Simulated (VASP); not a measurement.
# CsI: electron bands, by element

CsI, cubic, space group Pm3̄m (No. 221); a = 4.567 Å. Computed with LDA in VASP (a plane-wave cutoff of 350 eV and 6 × 6 × 6 k-points). The size of the dots shows how much of each state lies on each element, as shares of the weight projected on atoms.

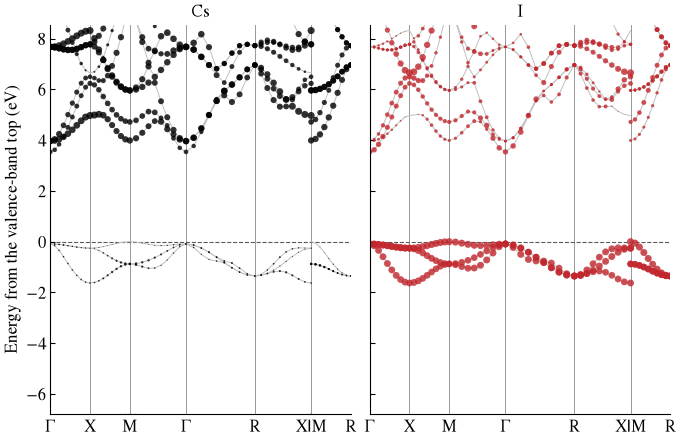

At the valence-band top, at M, nearly all of the weight lies on I. At the conduction-band bottom, at Γ, 57 % of the weight lies on I and 43 % on Cs. On the lines shown, the highest filled state is at M, the lowest empty one at Γ. That makes an indirect gap of 3.54 eV. Vertical transitions start at 3.63 eV, at Γ. LDA as a rule gives too small a gap, so the measured one is probably larger. Spin–orbit coupling is left out; with I in the crystal it would split and shift some of these bands, gaps included.

Run time: 12 s on 4 MPI ranks of AMD EPYC 7R43 (Zen 3), shared host (VASP, SCF and bands, LDA, CsI, 2 atoms, k-mesh 6×6×6, cutoff 350 eV).
